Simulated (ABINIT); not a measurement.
# Run report: CaBr, positron calculation (part 1 of 2)

System: CaBr (P-6m2, 2 atoms in the cell).
Method: Kohn-Sham DFT of a periodic cell, WC, JTH PAW PBE v2.0, no spin polarisation (ABINIT 10.8.3).

The structure derives from a Materials Project entry.

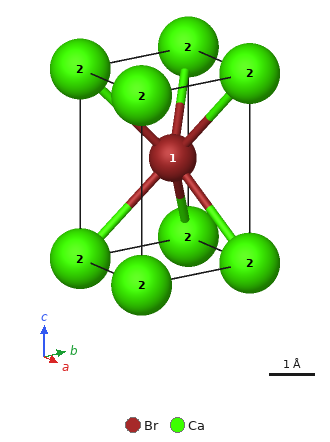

Fig. 1: The input geometry (ball-and-stick view of the cell of the calculation, seen slightly off an axis; atoms are numbered from 1 in the order of the input). An atom can appear more than once, as a periodic image.

Input
```
# Datasets
ndtset 2

# Pseudopotentials
pp_dirpath "./"
pseudos "Br.GGA_PBE-JTH.xml, Ca.GGA_PBE-JTH.xml"

# Structure
acell 3*1.0
rprim
     7.2240835040     0.0000000000     0.0000000000
    -3.6120417520     6.2562398414     0.0000000000
     0.0000000000     0.0000000000     8.0946674228
ntypat 2
znucl 35 20
natom 2
typat 1 2
chkprim 0
chksymtnons 0
tolsym 1.0e-6
xred
            1/3            2/3            1/2
            0.0            0.0            0.0

# Plane-wave basis
ecut 517.016339 eV
pawecutdg 38.0
ecutsm 0.5

# Exchange and correlation
ixc 23

# SCF cycle
nstep 80

# Output
iomode 3
prteig 0
prtebands 0
prtwf 0

# Dataset 1: electrons
kptopt1 1
ngkpt1 6 6 4
nshiftk1 1
shiftk1 0.0 0.0 0.0
nband1 13
occopt1 3
tsmear1 0.05 eV
tolvrs1 1.0e-10
prtden1 1

# Dataset 2: positron in the electrons' density
positron2 1
ixcpositron2 1
getden2 1
kptopt2 0
nkpt2 1
kpt2 0.0 0.0 0.0
nband2 1
occopt2 2
occ2 1.0
posocc2 1.0
toldfe2 1.0e-7
nline2 10
nnsclo2 2
optforces2 0
optstress2 0
prtden2 0
```

Command:
```bash
abinit run.abi > log 2>&1
```

What the program printed
```
.Version 10.8.3 of ABINIT
 DATASET    1 : space group P-6 m 2 (#187); Bravais hP (primitive hexag.)
================================================================================
 Values of the parameters that define the memory need for DATASET  1.
     intxc =       0    ionmov =       0      iscf =      17    lmnmax =      18
     lnmax =       6     mgfft =      32  mpssoang =       3    mqgrid =    3001
     natom =       2  nloc_mem =       2    nspden =       1   nspinor =       1
    nsppol =       1      nsym =      12    n1xccc =       1    ntypat =       2
    occopt =       3   xclevel =       2
       mpw =        1464          nfft =       28800          nkpt =          21
 PAW method is used; the additional fine FFT grid is defined by:
   mgfftf=        48    nfftf =     97200
================================================================================
================================================================================

 DATASET    2 : space group P-6 m 2 (#187); Bravais hP (primitive hexag.)
================================================================================
 Values of the parameters that define the memory need for DATASET  2.
     intxc =       0    ionmov =       0      iscf =      17    lmnmax =      18
     lnmax =       6     mgfft =      32  mpssoang =       3    mqgrid =    3001
     natom =       2  nloc_mem =       2    nspden =       1   nspinor =       1
    nsppol =       1      nsym =      12    n1xccc =       1    ntypat =       2
    occopt =       2   xclevel =       2
       mpw =         737          nfft =       28800          nkpt =           1
 PAW method is used; the additional fine FFT grid is defined by:
   mgfftf=        48    nfftf =     97200
================================================================================
================================================================================

--------------------------------------------------------------------------------
------------- Echo of variables that govern the present computation ------------
--------------------------------------------------------------------------------
 -outvars: echo values of preprocessed input variables --------
            acell      1.0000000000E+00  1.0000000000E+00  1.0000000000E+00 Bohr
              amu      7.99040000E+01  4.00780000E+01
          chkprim           0
      chksymtnons           0
             ecut      1.90000000E+01 Hartree
           ecutsm      5.00000000E-01 Hartree
           getden1          0
           getden2          1
              ixc          23
           jdtset        1    2
           kptopt1          1
           kptopt2          0
         kptrlatt        6    0    0      0    6    0      0    0    4
          kptrlen1     3.23786697E+01
          kptrlen2     3.00000000E+01
            natom           2
            nband1         13
            nband2          1
           ndtset           2
            ngfft          30      30      32
          ngfftdg          45      45      48
             nkpt1         21
             nkpt2          1
            nline1          4
            nline2         10
           nnsclo1          0
           nnsclo2          2
            nstep          80
             nsym          12
           ntypat           2
           occopt1          3
           occopt2          2
        optforces1          2
        optforces2          0
        optstress1          1
        optstress2          0
        pawecutdg      3.80000000E+01 Hartree
         positron1          0
         positron2          1
           prtden1          1
           prtden2          0
        prtebands           0
           prteig           0
            prtwf           0
            rprim      7.2240835040E+00  0.0000000000E+00  0.0000000000E+00
                      -3.6120417520E+00  6.2562398414E+00  0.0000000000E+00
                       0.0000000000E+00  0.0000000000E+00  8.0946674228E+00
           shiftk1     0.00000000E+00  0.00000000E+00  0.00000000E+00
           shiftk2     5.00000000E-01  5.00000000E-01  5.00000000E-01
          spgroup         187
           toldfe1     0.00000000E+00 Hartree
           toldfe2     1.00000000E-07 Hartree
           tolsym      1.00000000E-06
           tolvrs1     1.00000000E-10
           tolvrs2     0.00000000E+00
           tsmear1     1.83746611E-03 Hartree
           tsmear2     1.00000000E-02 Hartree
            typat      1  2
           useylm           1
           xangst      3.0390307083E-17  2.2071063652E+00  2.1417567635E+00
                       0.0000000000E+00  0.0000000000E+00  0.0000000000E+00
            xcart      5.7429357270E-17  4.1708265609E+00  4.0473337114E+00
                       0.0000000000E+00  0.0000000000E+00  0.0000000000E+00
             xred      3.3333333333E-01  6.6666666667E-01  5.0000000000E-01
                       0.0000000000E+00  0.0000000000E+00  0.0000000000E+00
            znucl       35.00000   20.00000

================================================================================

 chkinp: Checking input parameters for consistency, jdtset=   1.

 chkinp: Checking input parameters for consistency, jdtset=   2.

================================================================================
== DATASET  1 ==================================================================

--- !DatasetInfo
iteration_state: {dtset: 1, }
dimensions: {natom: 2, nkpt: 21, mband: 13, nsppol: 1, nspinor: 1, nspden: 1, mpw: 1464, }
cutoff_energies: {ecut:  19.0, pawecutdg:  38.0, }
electrons: {nelect:   1.70000000E+01, charge:   0.00000000E+00, occopt:   3.00000000E+00, tsmear:   1.83746611E-03, }
meta: {optdriver: 0, ionmov: 0, optcell: 0, iscf: 17, paral_kgb: 0, }
...

 Exchange-correlation functional for the present dataset will be:
  GGA: Wu Cohen functional - ixc=23
  Z. Wu and R. E. Cohen, PRB 73, 235116 (2006)

 Real(R)+Recip(G) space primitive vectors, cartesian coordinates (Bohr,Bohr^-1):
 R(1)=  7.2240835  0.0000000  0.0000000  G(1)=  0.1384259  0.0799202  0.0000000
 R(2)= -3.6120418  6.2562398  0.0000000  G(2)=  0.0000000  0.1598404  0.0000000
 R(3)=  0.0000000  0.0000000  8.0946674  G(3)=  0.0000000  0.0000000  0.1235381
 Unit cell volume ucvol=  3.6584334E+02 bohr^3
 Angles (23,13,12)=  9.00000000E+01  9.00000000E+01  1.20000000E+02 degrees

 Coarse grid specifications (used for wave-functions):

 getcut: wavevector=  0.0000  0.0000  0.0000  ngfft=  30  30  32
         ecut(hartree)=     19.000   => boxcut(ratio)=   2.01469

 Fine grid specifications (used for densities):

 getcut: wavevector=  0.0000  0.0000  0.0000  ngfft=  45  45  48
         ecut(hartree)=     38.000   => boxcut(ratio)=   2.13691

--- Pseudopotential description ------------------------------------------------
- pspini: atom type   1  psp file is ./Br.GGA_PBE-JTH.xml
 Pseudopotential format is: paw10
 basis_size (lnmax)=  4 (lmn_size=  8), orbitals=   0   0   1   1
 Spheres core radius: rc_sph= 2.20918964
 Shapefunction is BESSEL type: shapef(r,l)=aa(1,l)*jl(q(1,l)*r)+aa(2,l)*jl(q(2,l)*r)
 Radius for shape functions =  2.00422552
 Compensation charge density is not taken into account in XC energy/potential

- pspini: atom type   2  psp file is ./Ca.GGA_PBE-JTH.xml
 Pseudopotential format is: paw10
 basis_size (lnmax)=  6 (lmn_size= 18), orbitals=   0   0   1   1   2   2
 Spheres core radius: rc_sph= 1.91415326
 Shapefunction is SIN type: shapef(r)=[sin(pi*r/rshp)/(pi*r/rshp)]**2
 Radius for shape functions =  1.70813664
 Compensation charge density is not taken into account in XC energy/potential

   7.85343172E+02                                ecore*ucvol(ha*bohr**3)
--------------------------------------------------------------------------------

================================================================================

--- !BeginCycle
iteration_state: {dtset: 1, }
solver: {iscf: 17, nstep: 80, nline: 4, wfoptalg: 10, }
tolerances: {tolvrs: 1.00E-10, }
...

     iter   Etot(hartree)      deltaE(h)  residm     nres2
 ETOT  1  -50.684865606995    -5.068E+01 1.480E-01 5.638E-01
 ETOT  2  -50.737216668312    -5.235E-02 1.219E-02 1.669E-01
 ETOT  3  -50.736690590499     5.261E-04 4.800E-03 3.012E-02
 ETOT  4  -50.736618343505     7.225E-05 3.380E-03 4.766E-03
 ETOT  5  -50.736610745335     7.598E-06 5.240E-03 2.096E-04
 ETOT  6  -50.736610210322     5.350E-07 7.781E-04 1.872E-05
 ETOT  7  -50.736610159424     5.090E-08 1.859E-03 1.061E-06
 ETOT  8  -50.736610155516     3.908E-09 2.004E-04 2.000E-07
 ETOT  9  -50.736610155267     2.489E-10 4.301E-04 3.024E-09
 ETOT 10  -50.736610155257     1.092E-11 1.220E-04 4.145E-10
 ETOT 11  -50.736610155256     4.263E-13 1.169E-04 2.564E-11

 At SCF step   11       nres2   =  2.56E-11 < tolvrs=  1.00E-10 =>converged.

 Cartesian components of stress tensor (hartree/bohr^3)
  sigma(1 1)= -2.68369628E-07  sigma(3 2)=  0.00000000E+00
  sigma(2 2)= -2.68384401E-07  sigma(3 1)=  0.00000000E+00
  sigma(3 3)= -1.74871930E-07  sigma(2 1)=  0.00000000E+00

--- !ResultsGS
iteration_state: {dtset: 1, }
comment   : Summary of ground state results
lattice_vectors:
- [  7.2240835,   0.0000000,   0.0000000, ]
- [ -3.6120418,   6.2562398,   0.0000000, ]
- [  0.0000000,   0.0000000,   8.0946674, ]
lattice_lengths: [   7.22408,    7.22408,    8.09467, ]
lattice_angles: [ 90.000,  90.000, 120.000, ] # degrees, (23, 13, 12)
lattice_volume:   3.6584334E+02
convergence: {deltae:  4.263E-13, res2:  2.564E-11, residm:  1.169E-04, diffor: null, }
etotal    :  -5.07366102E+01
entropy   :   0.00000000E+00
fermie    :   1.82609909E-01
cartesian_stress_tensor: # hartree/bohr^3
- [ -2.68369628E-07,   0.00000000E+00,   0.00000000E+00, ]
- [  0.00000000E+00,  -2.68384401E-07,   0.00000000E+00, ]
- [  0.00000000E+00,   0.00000000E+00,  -1.74871930E-07, ]
pressure_GPa:   6.9789E-03
xred      :
- [  3.3333E-01,   6.6667E-01,   5.0000E-01, Br]
- [  0.0000E+00,   0.0000E+00,   0.0000E+00, Ca]
cartesian_forces: # hartree/bohr
- [  1.90838652E-26,   1.10180747E-26,  -0.00000000E+00, ]
- [ -1.90838652E-26,  -1.10180747E-26,  -0.00000000E+00, ]
force_length_stats: {min:   2.20361494E-26, max:   2.20361494E-26, mean:   2.20361494E-26, }
...

 Integrated electronic density in atomic spheres:
 ------------------------------------------------
 Atom  Sphere_radius  Integrated_density
    1        2.20919          4.95101966
    2        1.91415          7.43667400

================================================================================

 ----iterations are completed or convergence reached----

 Mean square residual over all n,k,spin=   18.245E-07; max=  11.692E-05
 reduced coordinates (array xred) for    2 atoms
       0.333333333333      0.666666666667      0.500000000000
       0.000000000000      0.000000000000      0.000000000000
 rms dE/dt=  7.9595E-26; max dE/dt=  1.3786E-25; dE/dt below (all hartree)
    1      -0.000000000000      0.000000000000      0.000000000000
    2       0.000000000000      0.000000000000      0.000000000000

 cartesian coordinates (angstrom) at end:
    1      0.00000000000000     2.20710636517753     2.14175676353935
    2      0.00000000000000     0.00000000000000     0.00000000000000

 cartesian forces (hartree/bohr) at end:
    1      0.00000000000000     0.00000000000000    -0.00000000000000
    2     -0.00000000000000    -0.00000000000000    -0.00000000000000
 frms,max,avg= 1.2722577E-26 1.9083865E-26   0.000E+00  0.000E+00  0.000E+00 h/b
```

Cost: the ABINIT run behind this (2 atoms in its input) took 8.1 s (wall time) on one thread of AMD EPYC 9R45 (Zen 5). The host was shared with other jobs.
